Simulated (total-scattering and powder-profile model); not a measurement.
# Preferred orientation in the powder pattern of Li₂Ga

Li₂Ga in the orthorhombic space group Cmcm, with a = 4.562 Å, b = 9.542 Å and c = 4.364 Å. The lines were simulated for Cu Kα₁ radiation, once for crystallites that point in all directions alike and once for a sample with a preferred orientation. Lines that stand closer than their width are drawn as one, and each pattern is scaled to its own strongest.

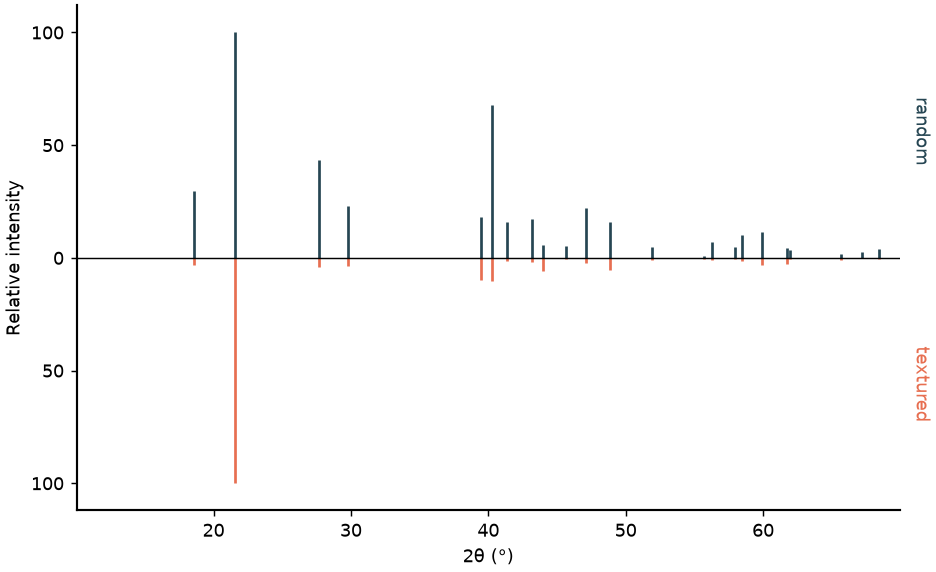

The clearest sign is the peak at 40.2°, (131): 68 % of the strongest in the random powder, 10 % in the textured one. The texture follows the March–Dollase function with parameter 0.5, under 1: crystallites lie mostly with (110) planes parallel to the sample's surface, as plates do, and reflections of planes near to them gain. All lines stay in place. Only the intensities mislead, for instance when they are used to find atomic positions or phase fractions.
